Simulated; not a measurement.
# Collinear magnetic orders of NdSbTe

Aim: find out whether NdSbTe carries moments, and which collinear order costs least.

Main program and level: unnamed code; PBE with U = 6 eV on Nd f; plane-wave spin-polarised DFT, collinear, default PAW files, self-consistent single point.

The experiments to compare with:

For NdSbTe, ZrSiS/PbFCl type (polycrystalline, 1.8 K), “On the magnetic structures of 1:1:1 stoichiometric topological phases LnSbTe (Ln = Pr, Nd, Dy and Er)” (2023, arxiv:2307.00838) gives, by neutron powder diffraction, Rietveld refinement: moment (ordered moment per Nd, in ac plane) 1.7 ± 0.1 μB [depends on constant-moment model fitted to weak powder reflections; measured not far …].

In doubt: a part-filled 4f shell, where there is one, can sit in one of many states, so energies may not be the lowest and differences between runs may mislead.

## (1) Set-up

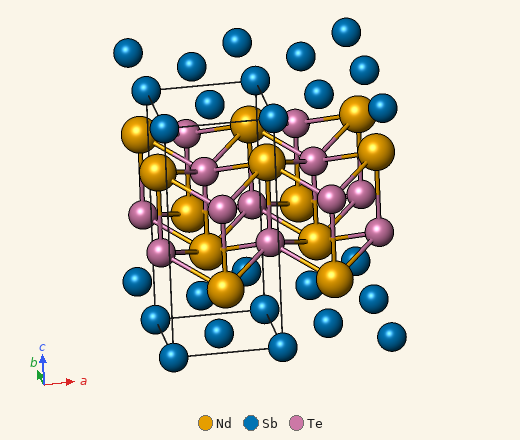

Start, viewed slightly off an axis; neodymium orange, antimony blue, tellurium pink. 2×2×1 cells are drawn. Some periodic images of atoms are drawn too.

Coordinates:

```cif
data_structure
_symmetry_space_group_name_H-M 'P 1'
_symmetry_Int_Tables_number 1
_cell_length_a 4.3426
_cell_length_b 4.3426
_cell_length_c 9.5988
_cell_angle_alpha 90.000
_cell_angle_beta 90.000
_cell_angle_gamma 90.000
_cell_volume 181.01
loop_
_atom_site_label
_atom_site_type_symbol
_atom_site_fract_x
_atom_site_fract_y
_atom_site_fract_z
_atom_site_occupancy
Nd1 Nd 0.00000 0.50000 0.72528 1
Nd2 Nd 0.50000 0.00000 0.27472 1
Sb3 Sb 0.00000 0.00000 0.00000 1
Sb4 Sb 0.50000 0.50000 0.00000 1
Te5 Te 0.00000 0.50000 0.37531 1
Te6 Te 0.50000 0.00000 0.62469 1
```

## (2) Run 1 (ferro ++)

The first start has every moment pointing the same way.

Input file input.yaml:

```yaml
crystal:
  lattice:
    - [4.34256079, 0.0, 0.0]
    - [0.0, 4.34256079, 0.0]
    - [0.0, 0.0, 9.59876622]
  atoms:
    - { symbol: Nd, position: [0.0, 0.5, 0.72527875], spin: 3.0 }
    - { symbol: Nd, position: [0.5, 0.0, 0.27472125], spin: 3.0 }
    - { symbol: Sb, position: [0.0, 0.0, 0.0] }
    - { symbol: Sb, position: [0.5, 0.5, 0.0] }
    - { symbol: Te, position: [0.0, 0.5, 0.37531027] }
    - { symbol: Te, position: [0.5, 0.0, 0.62468973] }
magnetization:
  spin_polarized: true
kpoints:
  mp_grid: { grid: [6, 6, 4] }
hamiltonian:
  xc: pbe
  hubbard: { sites: [{ species: Nd, l: f, u_eff: 6.0 }] }
scf:
  occupations: { method: fermi_dirac, width: 0.05 }
checkpoint:
  write: ground.run
  compress: false
  write_wavefunctions: false
  write_every: 100000
```

On the command line:

```sh
> dft run input.yaml --threads 4 --pin off --max-ram 8192MiB --backend cpu --events-out ev --progress --plain --runs-dir out
```

Numbers of over 12 decimals in the logs are rounded to 6 here.

What it wrote:

```text
Nd: projections on atomic orbitals take those of the free atom [Kr 4d10] 4f4 5s2 5p6 5d0 6s2, of charge +0.00 (hamiltonian.pseudopotentials.projection_atoms); the dataset's partial waves leave at most 1.1e-3 of an orbital's norm unspanned inside its sphere
Sb: projections on atomic orbitals take those of the free atom [Kr] 4d10 5s2 5p3, of charge +0.00 (hamiltonian.pseudopotentials.projection_atoms); the dataset's partial waves leave at most 3.6e-6 of an orbital's norm unspanned inside its sphere
Te: projections on atomic orbitals take those of the free atom [Kr] 4d10 5s2 5p4, of charge +0.00 (hamiltonian.pseudopotentials.projection_atoms); the dataset's partial waves leave at most 7.8e-6 of an orbital's norm unspanned inside its sphere
band count auto-derived: 61 (N_el = 90.0; filled up to band 45; 58 by the electrons, moments and atoms)
Engine: dft, aarch64-unknown-linux-gnu
Pseudopotentials: kind: paw
Pseudopotential: Nd, paw, valence charge 14, recommended cutoff 420 eV (normal), Nd.paw
Pseudopotential: Sb, paw, valence charge 15, recommended cutoff 420 eV (normal), Sb.paw
Pseudopotential: Te, paw, valence charge 16, recommended cutoff 420 eV (normal), Te.paw
Functional definition: PBE
  parameter kappa = 0.804
  parameter beta = 0.066725
  exchange = pbe_x(kappa = kappa, mu = beta*pi^2/3)
  correlation = pbe_c(beta = beta)
Crystal: 6 atoms, lattice volume = 181.012 Å³
Basis set: ecut = 420 eV, 3529 PW (Γ)
Bands: 66, of which v1, the nominal top of the filled ones, is band 45 counted from 1 (44 counted from 0)
Symmetry: 16 space group operations
Space group: P4/nmm (ITA 129), of the structure as read, at distance tolerance 5.7e-5 Å
Magnetic group: BNS 129.411 (UNI 1071), of the structure as read, at distance tolerance 5.7e-5 Å
k-points: 30 of 144
Non-local potential: Nd, projectors of the file, l = 0: 3, l = 1: 2, l = 2: 2, l = 3: 3
Non-local potential: Sb, projectors of the file, l = 0: 2, l = 1: 2, l = 2: 2, l = 3: 2
Non-local potential: Te, projectors of the file, l = 0: 2, l = 1: 2, l = 2: 2, l = 3: 2
PAW form: soft (Blöchl's): semilocal exchange-correlation on the pseudo side does not see the compensation charge
PAW one-centre angular grid: Nd, 590 points (default); XC on 64 Gauss nodes
PAW one-centre angular grid: Sb, 590 points (default); XC on 64 Gauss nodes
PAW one-centre angular grid: Te, 590 points (default); XC on 64 Gauss nodes
Initial density: superposition of atomic densities (chi_scale 0.1, normalization cell, long waves kept (reshape's long-wave potential 0.12 eV rms))
Initial wavefunctions: pseudopotential atomic-orbital guess
Functional: x = pbe(κ = 0.804, μ = 0.219515), c = pbe(β = 0.066725)
SCF iter   1: F=—  HF=-41598.089691 eV  |F-HF|=—  |Δ(HF+E_count)|=         —  Δρ=3.72e-2 (↑3.59e-2 ↓3.72e-2)  dr2=1.66e1  dr2_m=1.32e0  M=5.983 μB ∫|m|=6.326 μB  β_m=0.30  ethr=3.10e-3  ⟨swp⟩=5.7  Hψ=15344  notcnv=0  defer=265
preconditioner: auto → Kerker (q_TF=auto, 2.428 Å⁻¹)  [metal: Δε(μ)=0.014 eV  Ē_g=6.973 eV  σ=0.050 eV  W_gap=0.07  n_scr=38 (ndim 8)  ℏωp=16.1 eV  f_vac=0.000  D(μ)=1.89/eV (n_scr^D=4)]
spin=Collinear: Kerker preconditioning applied to the charge; magnetization (m = ρ↑ − ρ↓) channel mixes plain (no charge-response kernel on spin).
SCF iter   2: F=—  HF=-41596.801451 eV  |F-HF|=—  |Δ(HF+E_count)|=    1.29e0  Δρ=2.62e-2 (↑2.41e-2 ↓2.62e-2)  dr2=6.79e0  dr2_m=6.92e-1  M=5.995 μB ∫|m|=6.309 μB  β_m=0.54  ethr=3.10e-3  ⟨swp⟩=1.6  Hψ=4717  notcnv=0
SCF iter   3: F=—  HF=-41596.349857 eV  |F-HF|=—  |Δ(HF+E_count)|=   4.52e-1  Δρ=6.05e-3 (↑5.72e-3 ↓6.05e-3)  dr2=1.04e0  dr2_m=2.42e-2  M=6.010 μB ∫|m|=6.316 μB  β_m=0.61  ethr=3.10e-3  ⟨swp⟩=3.5  Hψ=7269  notcnv=0  defer=1
SCF iter   4: F=—  HF=-41596.201331 eV  |F-HF|=—  |Δ(HF+E_count)|=   1.49e-1  Δρ=2.44e-3 (↑2.23e-3 ↓2.44e-3)  dr2=3.26e-1  dr2_m=2.72e-3  M=6.004 μB ∫|m|=6.315 μB  β_m=0.80  ethr=1.15e-3  ⟨swp⟩=3.1  Hψ=6134  notcnv=0  defer=2
SCF iter   5: F=—  HF=-41596.169025 eV  |F-HF|=—  |Δ(HF+E_count)|=   3.23e-2  Δρ=1.04e-3 (↑9.56e-4 ↓1.04e-3)  dr2=4.39e-2  dr2_m=2.09e-4  M=6.001 μB ∫|m|=6.319 μB  β_m=0.85  ethr=3.62e-4  ⟨swp⟩=3.5  Hψ=6084  notcnv=0
SCF iter   6: F=—  HF=-41596.181122 eV  |F-HF|=—  |Δ(HF+E_count)|=   1.21e-2  Δρ=6.48e-4 (↑6.48e-4 ↓4.37e-4)  dr2=5.28e-3  dr2_m=8.20e-5  M=6.004 μB ∫|m|=6.332 μB  β_m=0.93  ethr=4.88e-5  ⟨swp⟩=2.6  Hψ=6036  notcnv=0
SCF iter   7: F=—  HF=-41596.187017 eV  |F-HF|=—  |Δ(HF+E_count)|=   5.90e-3  Δρ=3.97e-4 (↑3.97e-4 ↓1.92e-4)  dr2=1.88e-3  dr2_m=2.44e-5  M=6.007 μB ∫|m|=6.352 μB  β_m=0.96  ethr=5.87e-6  ⟨swp⟩=2.1  Hψ=5591  notcnv=0
SCF iter   8: F=—  HF=-41596.186195 eV  |F-HF|=—  |Δ(HF+E_count)|=   8.21e-4  Δρ=1.89e-4 (↑1.89e-4 ↓1.24e-4)  dr2=3.94e-5  dr2_m=3.35e-5  M=6.006 μB ∫|m|=6.354 μB  β_m=0.98  ethr=2.09e-6  ⟨swp⟩=2.0  Hψ=7470  notcnv=0
SCF iter   9: F=—  HF=-41596.186395 eV  |F-HF|=—  |Δ(HF+E_count)|=   2.00e-4  Δρ=5.05e-5 (↑5.05e-5 ↓4.05e-5)  dr2=8.14e-5  dr2_m=1.25e-7  M=6.006 μB ∫|m|=6.354 μB  β_m=0.99  ethr=4.38e-8  ⟨swp⟩=2.0  Hψ=7031  notcnv=0
Symmetry: 8 space group operations
k-points: 30 of 144 (time reversal used)
Initial density: handed on by an earlier stage of this run
SCF iter   1: F=—  HF=-41596.205731 eV  |F-HF|=—  |Δ(HF+E_count)|=         —  Δρ=1.98e-2 (↑1.98e-2 ↓1.05e-4)  dr2=8.13e-2  dr2_m=1.62e-1  M=6.014 μB ∫|m|=6.361 μB  ethr=1.11e-6  ⟨swp⟩=9.1  Hψ=23969  notcnv=0  defer=273
iteration 1: the SCF starts in the orbital order of the open f shells that the search before it chose, by its bands or by converging an SCF in each of two, with that order's moments; no other order was found more than 0.2 meV higher (one found slightly lower counts as degenerate)
preconditioner: auto → Kerker (q_TF=auto, 2.428 Å⁻¹)  [metal: Δε(μ)=0.044 eV  Ē_g=7.545 eV  σ=0.050 eV  W_gap=0.22  n_scr=38 (ndim 8)  ℏωp=16.1 eV  f_vac=0.000  D(μ)=1.05/eV (n_scr^D=2)]
spin=Collinear: Kerker preconditioning applied to the charge; magnetization (m = ρ↑ − ρ↓) channel mixes plain (no charge-response kernel on spin).
SCF iter   2: F=—  HF=-41596.218751 eV  |F-HF|=—  |Δ(HF+E_count)|=   1.30e-2  Δρ=6.73e-4 (↑6.73e-4 ↓4.17e-4)  dr2=2.77e-3  dr2_m=2.68e-4  M=6.013 μB ∫|m|=6.345 μB  β_m=0.30  ethr=1.11e-6  ⟨swp⟩=4.4  Hψ=11365  notcnv=0
SCF iter   3: F=—  HF=-41596.218567 eV  |F-HF|=—  |Δ(HF+E_count)|=   1.84e-4  Δρ=4.68e-4 (↑4.68e-4 ↓3.11e-4)  dr2=1.72e-3  dr2_m=1.31e-4  M=6.013 μB ∫|m|=6.343 μB  β_m=0.62  ethr=1.11e-6  ⟨swp⟩=2.0  Hψ=4774  notcnv=0
SCF iter   4: F=—  HF=-41596.218334 eV  |F-HF|=—  |Δ(HF+E_count)|=   2.34e-4  Δρ=5.84e-5 (↑5.84e-5 ↓5.41e-5)  dr2=1.06e-4  dr2_m=1.05e-6  M=6.014 μB ∫|m|=6.339 μB  β_m=0.67  ethr=1.11e-6  ⟨swp⟩=2.5  Hψ=6384  notcnv=0
SCF iter   5: F=—  HF=-41596.218315 eV  |F-HF|=—  |Δ(HF+E_count)|=   1.83e-5  Δρ=3.00e-5 (↑3.00e-5 ↓2.86e-5)  dr2=2.38e-5  dr2_m=1.13e-7  M=6.014 μB ∫|m|=6.339 μB  β_m=0.84  ethr=1.18e-7  ⟨swp⟩=2.0  Hψ=4694  notcnv=0
SCF iter   6: F=—  HF=-41596.218313 eV  |F-HF|=—  |Δ(HF+E_count)|=   1.80e-6  Δρ=1.33e-5 (↑1.33e-5 ↓1.05e-5)  dr2=5.12e-6  dr2_m=1.19e-8  M=6.014 μB ∫|m|=6.339 μB  β_m=0.85  ethr=2.65e-8  ⟨swp⟩=2.0  Hψ=4416  notcnv=0
SCF iter   7: F=—  HF=-41596.218313 eV  |F-HF|=—  |Δ(HF+E_count)|=   5.77e-7  Δρ=4.51e-6 (↑4.51e-6 ↓4.38e-6)  dr2=1.16e-6  dr2_m=2.83e-9  M=6.014 μB ∫|m|=6.339 μB  β_m=0.93  ethr=5.69e-9  ⟨swp⟩=2.0  Hψ=4935  notcnv=0
SCF iter   8: F=—  HF=-41596.218313 eV  |F-HF|=—  |Δ(HF+E_count)|=   2.13e-8  Δρ=2.37e-6 (↑2.37e-6 ↓1.80e-6)  dr2=1.26e-7  dr2_m=8.25e-10  M=6.014 μB ∫|m|=6.339 μB  β_m=0.96  ethr=1.29e-9  ⟨swp⟩=2.0  Hψ=4489  notcnv=0
SCF iter   9: F=-41596.218313 eV  HF=-41596.218313 eV  |F-HF|=1.69e-9  |Δ(HF+E_count)|=   4.03e-9  Δρ=1.03e-6 (↑1.03e-6 ↓6.26e-7)  dr2=9.69e-9  dr2_m=3.17e-10  M=6.014 μB ∫|m|=6.339 μB  ethr=1.11e-10  ⟨swp⟩=4.4  Hψ=9758  notcnv=0
SCF 1 converged in 9 iterations: F = -41596.218313 eV  dr2 = 9.69e-9
  greatest PAW one-centre occupation: 0.998 electrons in one spin orbital (limit 2), on the Te atom at site 4 (counted from 0), in its partial waves of l = 2
SCF converged after 18 iterations (9 of them in the search for the orbital order of the open f shells)
Magnetization: 6.0139 μB (48.0070 up, 41.9930 down)
Absolute magnetization: 6.3395 μB (∫|ρ↑−ρ↓|, with the PAW one-centre terms)
Spin contamination: 0.0281 ħ² per cell (⟨S²⟩ above its minimum at these occupations)
Per-site moments (μB) at R_I (Å): [(3.025037, 1.327787), (3.025037, 1.327787), (-0.020531, 1.266645), (-0.020531, 1.266645), (-0.043751, 1.327787), (-0.043751, 1.327787)]
Free energy (F): -41596.218313 eV
Harris-Foulkes:  -41596.218313 eV  (|F-HF|=1.69e-9)
Internal energy: -41596.211551 eV  (E = F + TS)
E sigma→0 (E₀):  -41596.214932 eV
Entropy (-TS):   -0.006762 eV (-1.127 meV/atom)
Fermi energy:    11.114556 eV
--- Per-component energies (eV) ---
  E_band       = -826.596636
  E_kinetic    = 1503.849609
  E_local      = -6784.057234  (includes V_loc(G=0)·N_el)
  E_nonlocal   = 181.398880
  E_hartree    = 3489.698548
  E_xc         = -982.278292
  E_vxc        = -895.747107  (∫ρ·V_xc dr)
  E_hubbard    = 0.687813  (on-site DFT+U / exact-exchange correction)
  E_vhub       = -17.086571  (the Hubbard potential's part of the band-sum identity)
  E_paw        = -30073.134036  (= ΣΔE_a)
  E_vpaw       = -1794.349584  (= ΣTr[D̂ρ^β])
  E_aug_tail   = -0.000381  (compensation charges beyond the density's cutoff)
  E_ewald      = -8932.376458
  E_smearing   = -0.006762  (= −TS)
  E_closure    = -0.000000  (closes the sum)
  Σ components = -41596.218313   (vs F -41596.218313, Δ=0.00e0)
--- Band table (eV; the first three rows and the last of 60) ---
  k-point 0 ↑: bands = [... 41 lower, 8.1756, 9.4276, 9.4276, 10.2398, 10.7766, 10.7766, 11.0231, 11.3070, ... 17 higher]
  k-point 1 ↑: bands = [... 41 lower, 8.3125, 9.4038, 9.4038, 10.1753, 10.4869, 10.7877, 10.7877, 11.4607, ... 17 higher]
  k-point 2 ↑: bands = [... 41 lower, 8.8318, 9.3801, 9.3801, 9.8250, 10.1208, 10.7984, 10.7984, 11.6212, ... 17 higher]
  k-point 29 ↓: bands = [... 41 lower, 9.6199, 13.4730, 13.4730, 13.6719, 13.6719, 13.6932, 13.6932, 13.7358, ... 17 higher]
Occupation matrices written to <dir>
```

Wall time 45 s (4 threads of Arm Neoverse V2, shared host); peak memory 1 GiB.

Reading the cycles: dr2 is the Hartree energy of the density residual (eV), the measure of convergence; HF is the Harris–Foulkes estimate of the energy, which meets the free energy F at convergence.

Site moment by atom:

| atom | site moment (μB) |
| --- | --- |
| Nd1 | 3.03 |
| Nd2 | 3.03 |
| Sb3 | -0.02 |
| Sb4 | -0.02 |
| Te5 | -0.04 |
| Te6 | -0.04 |

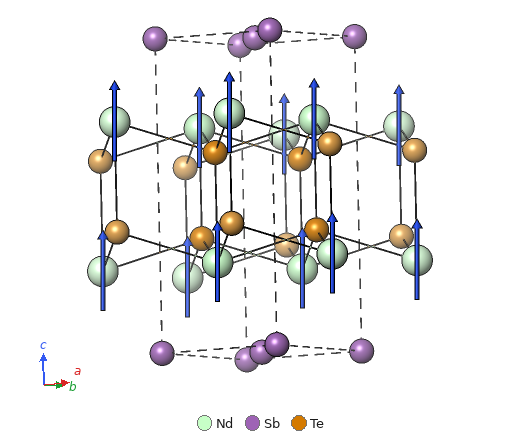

Site moment as arrows, the longest 3.03 μB. Up and down stand for the sign. Arrows give size and sign along the axis of quantisation, drawn up and down the page. Some periodic images of atoms are drawn too.

The run ends ferromagnetic, with moments up to 3.03 μB.

(Continued in part 2 of 4.)

[Logs and program files are shortened in this print: banners, set-up blocks, solver, clock and traceback lines can be left out without a mark of their own.]

[Logs are printed without paths, hosts, clocks, repeated set-up lines and the standing remarks that a program may print on its own settings, such as how far it seeks lower states.]

[Hosts, paths, dates, database ids (printed as entryN), source tags and the programs' standing remarks are cut or masked in the printed files.]

[Where a cell is said to come from a database of computed structures, the database is the Materials Project.]
